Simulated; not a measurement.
**MgF2 (P4_2/mnm):Ag_Mg, thermodynamic levels from a 72-atom cell**

Charge states of Ag_Mg in MgF2 (P4_2/mnm), set against the band edges. Model: a cell of 72 host atoms with 1 Mg taken out and 1 Ag put in.

Program: an electronic-structure code. Level of theory: place-levels on PBEsol runs: charge-transition levels and formation energies with image-charge correction and potential alignment at the atomic sites; PAW set soft_1. Results are calculated unless marked as measured.

### 1. The starting structure

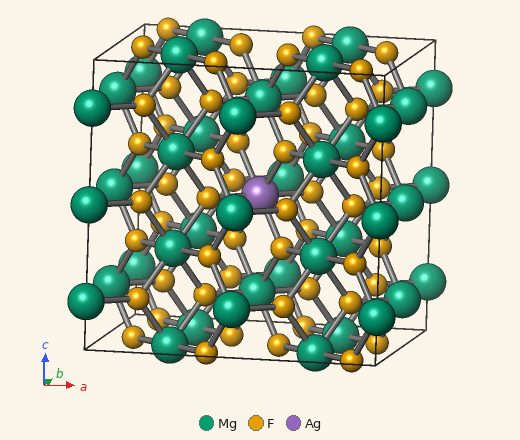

Start, viewed slightly off an axis; magnesium teal, fluorine orange, silver purple. Some periodic images of atoms are drawn too.

The cell holds 72 atoms: 23 Mg, 48 F and 1 Ag. Its edges and angles: a = 9.279 Å, b = 9.279 Å, c = 9.191 Å, α = 90.0°, β = 90.0°, γ = 90.0°. It derives from MgF2 (space group P4_2/mnm). Nearest the centre at fractional (0.500, 0.500, 0.667): Ag68 at 0.00 Å, F15 at 1.99 Å, F71 at 1.99 Å, F28 at 2.00 Å, F54 at 2.00 Å, F34 at 2.00 Å, F48 at 2.00 Å, Mg62 at 3.06 Å.

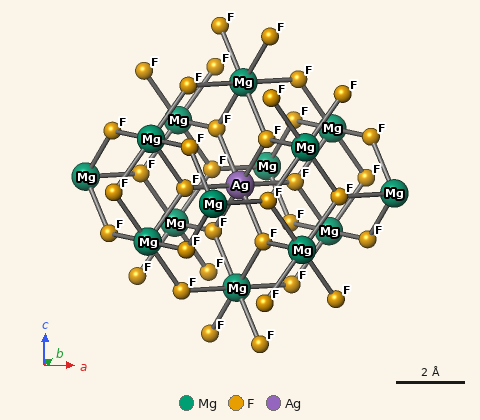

The atoms within 5 Å of the centre.

The host's dielectric constants go in as inputs: (2.03, 2.03, 2.06) for the electrons alone, (5.73, 5.73, 4.84) with the ions, from a response run on this crystal (DFPT, PBEsol) at that run's own cell.

The cell's shortest repeat is 9.2 Å.

### 2. The runs of each charge state

A transition level is the Fermi level at which two charge states cost the same, so each charge needs its own total energy, at its own relaxed structure.

Each atom starts 0.05 Å or so off its site in a random direction: a symmetric start keeps its symmetry, and would miss off-centre moves and Jahn–Teller distortions. Forces are taken at one point at (¼, ¼, ¼). The cell holds 1 electron more than the neutral one, with a uniform background that keeps it neutral on the whole.

The sampling was tested on the host first: at the k-points planned (1x1x1 shifted 0.25 0.25 0.25) its energy lies 0.000 eV an atom from the dense-mesh value, under the bound of 0.02 eV set for this test; that bounds the host's error, not the defect's.

One of the inputs; charge, spin and start change from state to state.

qm1.relax/input.yaml

```yaml
crystal:
  lattice:
    - [9.27873723, 0.0, 0.0]
    - [0.0, 9.27873723, 0.0]
    - [0.0, 0.0, 9.19092355]
  atoms:
    - { symbol: Mg, position: [0.25, 0.25, 0.16666667] }
    - { symbol: Mg, position: [0.0, 0.0, 0.0] }
[... 4 atom lines left out ...]
    - { symbol: Mg, position: [0.25, 0.25, 0.5] }
[... 5 atom lines left out ...]
    - { symbol: Mg, position: [0.25, 0.25, 0.83333333] }
[... 1 atom line left out ...]
    - { symbol: F, position: [0.34826869, 0.34826869, 0.66666667] }
[... 9 atom lines left out ...]
    - { symbol: Mg, position: [0.25, 0.75, 0.5] }
[... 2 atom lines left out ...]
    - { symbol: F, position: [0.40173131, 0.59826869, 0.5] }
[... 4 atom lines left out ...]
    - { symbol: F, position: [0.34826869, 0.84826869, 0.66666667] }
    - { symbol: F, position: [0.40173131, 0.59826869, 0.83333333] }
    - { symbol: F, position: [0.15173131, 0.65173131, 0.66666667] }
[... 7 atom lines left out ...]
    - { symbol: Mg, position: [0.75, 0.25, 0.5] }
[... 4 atom lines left out ...]
    - { symbol: F, position: [0.59826869, 0.40173131, 0.5] }
    - { symbol: Mg, position: [0.75, 0.25, 0.83333333] }
[... 1 atom line left out ...]
    - { symbol: F, position: [0.84826869, 0.34826869, 0.66666667] }
[... 1 atom line left out ...]
    - { symbol: F, position: [0.65173131, 0.15173131, 0.66666667] }
    - { symbol: F, position: [0.59826869, 0.40173131, 0.83333333] }
[... 1 atom line left out ...]
    - { symbol: Mg, position: [0.5, 0.5, 0.0] }
[... 4 atom lines left out ...]
    - { symbol: Mg, position: [0.75, 0.75, 0.5] }
    - { symbol: Mg, position: [0.5, 0.5, 0.33333333] }
[... 4 atom lines left out ...]
    - { symbol: Mg, position: [0.75, 0.75, 0.83333333] }
    - { symbol: Ag, position: [0.5, 0.5, 0.66666667] }
[... 2 atom lines left out ...]
    - { symbol: F, position: [0.65173131, 0.65173131, 0.66666667] }
    - { symbol: F, position: [0.59826869, 0.90173131, 0.83333333] }
  host:
    repeats: [2, 2, 3]
    atoms:
      - { symbol: Mg, position: [0.5, 0.5, 0.5] }
      - { symbol: Mg, position: [0.0, 0.0, 0.0] }
      - { symbol: F, position: [0.69653738, 0.69653738, 0.0] }
      - { symbol: F, position: [0.80346262, 0.19653738, 0.5] }
      - { symbol: F, position: [0.30346262, 0.30346262, 0.0] }
      - { symbol: F, position: [0.19653738, 0.80346262, 0.5] }
total_charge: -1
basis:
  ecutwfc: 420
  xc_grid: 2
hamiltonian:
  xc: pbesol
  pseudopotentials: { kind: paw, paw: { folder: soft_1 }, xc_functional: pbe }
kpoints:
  mp_grid: { grid: [1, 1, 1], shift: [0.25, 0.25, 0.25] }
scf:
  occupations: { method: fixed }
  max_iter: 80
output:
  forces: true
  charged_corrections:
    epsilon: [2.03, 2.03, 2.06]
    static_epsilon: [5.73, 5.73, 4.84]
    defect_position: [0.5, 0.5, 0.666667]
relax:
  f_tol: 0.02
  max_steps: 80
  random_displacement: { amplitude: 0.05, seed: 6843 }
checkpoint:
  write: "../qm1.relax.run"
  compress: false
  write_wavefunctions: true
  write_every: 100000
```

Started as:

```bash
$ dft run input.yaml --threads 4 --pin off --max-ram 15073MiB --backend cpu --events-out ev --progress --plain --runs-dir out
```

Defect states can disperse in a cell of this size, so the energy is taken again at a 2×2×2 shifted mesh, on the relaxed structure.

The run of this state that the levels use, under PBEsol:

qm1.point/input.yaml

```yaml
crystal:
  checkpoint: "../qm1.relax.run"
  host: checkpoint
total_charge: -1
basis:
  ecutwfc: 420
  xc_grid: 2
hamiltonian:
  xc: pbesol
  pseudopotentials: { kind: paw, paw: { folder: soft_1 }, xc_functional: pbe }
kpoints:
  mp_grid: { grid: [2, 2, 2], shift: [0.5, 0.5, 0.5] }
scf:
  occupations: { method: fermi_dirac, width: 0.01 }
  max_iter: 80
output:
  forces: true
  eigenvalues: true
  charged_corrections:
    epsilon: [2.03, 2.03, 2.06]
    static_epsilon: [5.73, 5.73, 4.84]
    defect_position: [0.5, 0.5, 0.666667]
  eigenstates: { localisation: true }
  populations: true
  band_densities: [{ bands: [v1, v1] }, { bands: [c1, c1] }]
  write_density: true
  write_potential: true
  volumetric_format: npy
  elf: true
checkpoint:
  read: "../qm1.relax.run"
  write: "../qm1.point.run"
  compress: false
  write_wavefunctions: false
  write_every: 100000
```

Relaxations under PBEsol at one point at (¼, ¼, ¼); times on 4 threads of Arm Neoverse V1, shared host:

| charge | moment (μB) | occupations | outcome | steps | largest displacement against the far atoms (Å) | time |
| --- | --- | --- | --- | --- | --- | --- |
| −1 | 0 | fixed | converged | 6 | 0.36 | 89 s |
| 0 | 1 | fixed | converged | 7 | 0.25 | 5.3 min |
| +1 | 0 | fixed | not converged | 3 | - | 3.3 min |
| +1 | 0 | fermi-dirac | converged | 6 | 0.17 | 2 min |
| +1 | 2 | fixed | converged | 4 | 0.08 | 2.1 min |

Single points under PBEsol at a 2×2×2 shifted mesh; times on 4 threads of Arm Neoverse V1, shared host:

| charge | moment (μB) | occupations | outcome | time |
| --- | --- | --- | --- | --- |
| −1 | 0 | fermi-dirac | converged | 86 s |
| 0 | 1 | fermi-dirac | converged | 3 min |
| +1 | 0 | fermi-dirac | converged | 98 s |
| +1 | 2 | fermi-dirac | converged | 3.2 min |

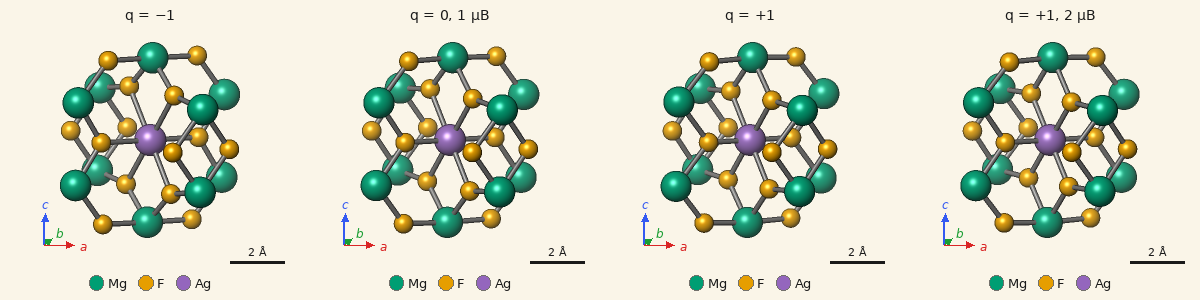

The structures near the centre after relaxation with PBEsol, by charge.

Distances (Å) from Ag68 to the nearest atoms after relaxation with PBEsol:

| charge | moment (μB) | 1. | 2. | 3. | 4. | 5. | 6. |
| --- | --- | --- | --- | --- | --- | --- | --- |
| −1 | 0 | F 2.21 | F 2.21 | F 2.34 | F 2.34 | F 2.35 | F 2.35 |
| 0 | 1 | F 2.06 | F 2.06 | F 2.22 | F 2.22 | F 2.24 | F 2.24 |
| +1 | 0 | F 1.91 | F 1.91 | F 2.15 | F 2.15 | F 2.17 | F 2.17 |
| +1 | 2 | F 2.05 | F 2.05 | F 2.07 | F 2.07 | F 2.07 | F 2.07 |

### 3. Levels against the band edges, PBEsol

A charged cell interacts with its images and the background, and its potential has another zero than the host's. place-levels removes the first by a point-charge model, screened by the static dielectric constant since the ions have relaxed around the charge, and the second by comparing potentials at atoms far from the defect.

The host is a run of the defect-free crystal in the same cutoffs, grids and k-points, so that basis and sampling errors cancel in part in the differences. Its band edges come from a run of the primitive cell that searches the zone for them. The host is run in a cell of 18 atoms on a matching mesh. Chemical potentials are energies per atom of Mg (hcp) and Ag (fcc), run with the same functional and cutoff.

levels.point.yaml

```yaml
host:
  run: host.point.run
  levels_from: { run: edges.point.run }
states: [qm1.point.run, q0_M1.point.run, qp1.point.run, qp1_M2.point.run]
geometry_from:
  qm1.point.run: qm1.relax.run
  q0_M1.point.run: q0_M1.relax.run
  qp1.point.run: qp1.relax_smeared.run
  qp1_M2.point.run: qp1_M2.relax.run
  host.point.run: host.relax.run
chemical_potentials:
  Mg:
    energy: -1912.054729
    dataset: "<sha256 of the dataset>"
  Ag:
    energy: -7522.305507
    dataset: "<sha256 of the dataset>"
epsilon: [2.03, 2.03, 2.06]
static_epsilon: [5.73, 5.73, 4.84]
vertical:
  - { from: qm1.point.run, to: qm1.point_neutral.run }
  - { from: qp1.point.run, to: qp1.point_neutral.run }
  - { from: qp1_M2.point.run, to: qp1_M2.point_neutral.run }
```

Started as:

```bash
$ dft place-levels levels.point.yaml -- --threads 4 --pin off --max-ram 15073MiB
```

Numbers of over 12 decimals in the logs are rounded to 6 here.

What it wrote:

```text
[... repeated set-up lines and file paths are left out, and long positions are rounded to six places ...]
(+1/0) 0.970 eV above the valence edge, 5.917 eV under the conduction edge
(0/-1) 3.172 eV above the valence edge, 3.715 eV under the conduction edge
formation energy of charge +1: +7.110 eV with the Fermi level at the valence edge
formation energy of charge 0: +8.081 eV with the Fermi level at the valence edge
formation energy of charge -1: +11.253 eV with the Fermi level at the valence edge
vertical -1 to 0: no energy, since no alignment is typed
  the change from vertical[0].from (qm1.point.run) to vertical[0].to (qm1.point_neutral.run): by its potential at epsilon [2.03, 2.03, 2.06] it stands at 0.501 0.500 0.667, with an rms radius of about 1.9 Å (1.1 1.1 1.0 Å across the planes of the cell's [...]
vertical +1 to 0: no energy, since no alignment is typed
  the change from vertical[1].from (qp1.point.run) to vertical[1].to (qp1.point_neutral.run): by its potential at epsilon [2.03, 2.03, 2.06] it stands at 0.500 0.500 0.667, with an rms radius of about 2.1 Å (1.3 1.3 1.2 Å across the planes of the cell's [...]
vertical +1 to 0: no energy, since no alignment is typed
  the change from vertical[2].from (qp1_M2.point.run) to vertical[2].to (qp1_M2.point_neutral.run): by its potential at epsilon [2.03, 2.03, 2.06] it stands at 0.500 0.500 0.666, with an rms radius of about 2.1 Å (1.1 1.1 1.4 Å across the planes of the cell's [...]
  edges by pbesol of host.levels_from (edges.point.run), its mesh sampled to repeats of 27.57 Å (the valence edge +0.099 eV and the conduction edge -0.585 eV from those of the host's own run), gap 6.887 eV; the host is sampled to repeats of 26.12 Å
  the defect's cells are sampled to repeats of 26.12 Å, like sampling
  charge +1: -90036.1176 eV with its correction of +0.605 eV, at epsilon [5.73, 5.73, 4.84], aligned at sites: +0.1981 eV, mean over 37 atomic sites at or beyond 4.60 Å from the defect at [0.5000, 0.5000, 0.6667], with +0.000000 for the charge's moments and [...]
  charge 0: +0.000 eV for its dipole among its images, +0.000 omitted
  charge -1: -90027.5650 eV with its correction of +0.209 eV, at epsilon [5.73, 5.73, 4.84], aligned at sites: +0.1982 eV, mean over 37 atomic sites at or beyond 4.60 Å from the defect at [0.5000, 0.5000, 0.6667], with -0.043785 for the charge's moments and [...]
  charge +1: states[2] (qp1.point.run) stands 0.354 eV higher, with a moment of 0.00 μB against 2.00
  states[2] (qp1.point.run): levels filled in part (TS 0.001 eV): its energy is of no whole electron's
  of states[3] (qp1_M2.point.run): its alignment with the host at atomic sites is doubtful: the mean over the far sites moves by +0.0668 eV from their farther parts to their nearer, more than 0.05 eV. [...]
  of states[1] (q0_M1.point.run): its alignment with the host at atomic sites is doubtful: the mean over the far sites moves by +0.0676 eV from their farther parts to their nearer, more than 0.05 eV. [...]
  of states[0] (qm1.point.run): its alignment with the host at atomic sites is doubtful: the mean over the far sites moves by +0.0571 eV from their farther parts to their nearer, more than 0.05 eV. [...]
  of states[2] (qp1.point.run): its alignment with the host at atomic sites is doubtful: the mean over the far sites moves by +0.1144 eV from their farther parts to their nearer, more than 0.05 eV. [...]
  vertical[0].to (qm1.point_neutral.run): levels filled in part (TS 0.005 eV): its energy is of no whole electron's
  vertical[1].from (qp1.point.run): levels filled in part (TS 0.001 eV): its energy is of no whole electron's
  of vertical[1].from (qp1.point.run): its displacements don't fall off away from the defect: farther atoms stand 0.013 Å off the host's places. [...]
  of vertical[1].to (qp1.point_neutral.run): its displacements don't fall off away from the defect: farther atoms stand 0.013 Å off the host's places. [...]
  of vertical[2].from (qp1_M2.point.run): its displacements don't fall off away from the defect: farther atoms stand 0.019 Å off the host's places. [...]
  vertical[2].to (qp1_M2.point_neutral.run): levels filled in part (TS 0.013 eV): its energy is of no whole electron's
  of vertical[2].to (qp1_M2.point_neutral.run): its displacements don't fall off away from the defect: farther atoms stand 0.019 Å off the host's places. [...]
```

The job ended after 0.51 s (4 threads of Arm Neoverse V1, shared host).

Levels between the charges placed, in eV above the valence top:

|  | gap (eV) | (+1/0) | (0/−1) |
| --- | --- | --- | --- |
| PBEsol | 6.89 | 0.97 | 3.17 |

Corrections by state:

| charge | moment (μB) | image terms and alignment (eV) | band filling (eV) | ε used | over the lowest of its charge, as the program ranks them, band filling apart (eV) |
| --- | --- | --- | --- | --- | --- |
| +1 | 2.0 | 0.605 | - | principal values (4.84, 5.73, 5.73) | 0.000 |
| 0 | 1.0 | 0.000 | - | - | 0.000 |
| −1 | 0.0 | 0.209 | - | principal values (4.84, 5.73, 5.73) | 0.000 |
| +1 | 0.0 | 0.610 | - | principal values (4.84, 5.73, 5.73) | 0.354 |

The charged structures listed were also run neutral, and place-levels reads from each pair, by the potential or the spins, how wide the charge is by which they differ; that can be the carrier of either run.

| charge | rms radius (Å) | spread where it is widest against the cell (Å) | wide from (Å) | reading |
| --- | --- | --- | --- | --- |
| +1 | 2.1 | 1.36 | 1.59 | narrow |
| −1 | 1.9 | 1.13 | 1.61 | narrow |

The neutral runs of these pairs need not share the spin of the lowest neutral state, and very wide values only mean spread over the cell.

From the program's caveats on the states, each cut to its opening words:

- charge +1 (2 μB): its alignment with the host at atomic sites is doubtful: the mean over the far sites moves by +0.0668 eV from their farther parts to their nearer, more than [...]
- charge +1 (2 μB): its displacements don't fall off away from the defect: farther atoms stand 0.019 Å off the host's places
- charge +1 (2 μB), 0 (1 μB): flagged: stability check not made
- charge 0 (1 μB): its alignment with the host at atomic sites is doubtful: the mean over the far sites moves by +0.0676 eV from their farther parts to their nearer, more than [...]
- charge −1: its alignment with the host at atomic sites is doubtful: the mean over the far sites moves by +0.0571 eV from their farther parts to their nearer, more than [...]
- charge +1: its alignment with the host at atomic sites is doubtful: the mean over the far sites moves by +0.1144 eV from their farther parts to their nearer, more than [...]
- charge +1: its displacements don't fall off away from the defect: farther atoms stand 0.013 Å off the host's places

Chemical potentials of the elements' reference phases, run alike. Formation energy by charge state (elemental references; gap 6.89 eV):

| charge | at valence top (eV) | at conduction bottom (eV) | correction included (eV) |
| --- | --- | --- | --- |
| +1 | 7.11 | 14.00 | 0.61 |
| 0 | 8.08 | 8.08 | 0.00 |
| −1 | 11.25 | 4.37 | 0.21 |

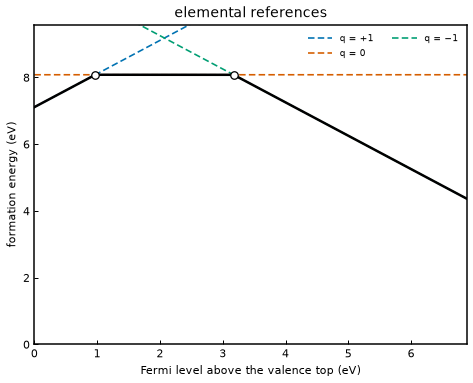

Formation energy against Fermi level; the thick line follows the lowest charge state and circles mark the transition levels.

Charge transition levels, in eV, zero at the valence-band top of the host:

|  | conduction bottom | valence top |
| --- | --- | --- |
| Ag_Mg | 6.89 | 0.00 |

|  | level | energy (eV) |
| --- | --- | --- |
| Ag_Mg | (+1/0) | 0.97 |
| Ag_Mg | (0/−1) | 3.17 |

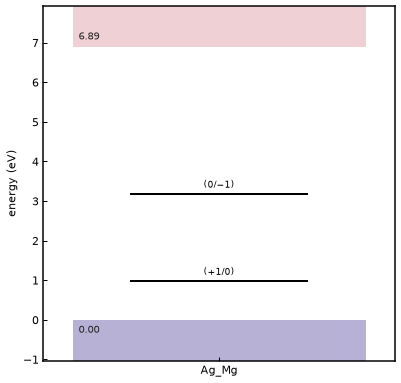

Charge transition levels. Shaded: valence and conduction bands.

### 4. Outcome

* gap of the host: 6.89 eV (PBEsol)
* level (plus 1/0): 0.97 eV above the valence top
* level (0/minus 1): 3.17 eV above the valence top
* lowest of the charges placed, just above the valence top (0.02 eV): +1
* lowest of the charges placed, just below the conduction bottom (0.02 eV): −1
* lowest formation energy at mid-gap of the charges run, elemental references: 7.81 eV

In words: Of the charges placed (−1, 0 and +1), the lowest changes at 0.97 eV (+1/0) and 3.17 eV (0/−1) above the valence top, in a gap of 6.89 eV. Charges above +1 and below −1 were not placed, so these runs say nothing of levels that involve them. States placed: +1 at 2 μB and 0 μB; 0 at 1 μB; −1 at 0 μB. Other spin states or structures, where not listed, weren't placed. Ag is taken at its element; compounds, which aren't counted here, bound the chemical potentials and would shift these formation energies. The program doubts the alignment of potentials for at least one state, a sign that the cell is small. Limits: PBEsol makes the gap too small and tends to spread out bound carriers; where a gas molecule sets a chemical potential or the host's formation energy, its binding is uncorrected; spin–orbit coupling, which can matter with heavy atoms, is left out.

[Logs are printed without paths, hosts, clocks, repeated set-up lines and the standing remarks that a program may print on its own settings, such as how far it seeks lower states.]

[Hosts, paths, dates, database ids (printed as entryN), source tags and the programs' standing remarks are cut or masked in the printed files.]

[Where a table of states has a column of steps, it counts the stored structures, which are thinned; the runs took as many ionic steps or more.]

[A defect's name tells the site on which it was built; relaxed atoms can leave that site.]

[For some hosts the program warned that the k-mesh of the response run may be too coarse for force constants and the static dielectric constant; such warnings are not shown here.]
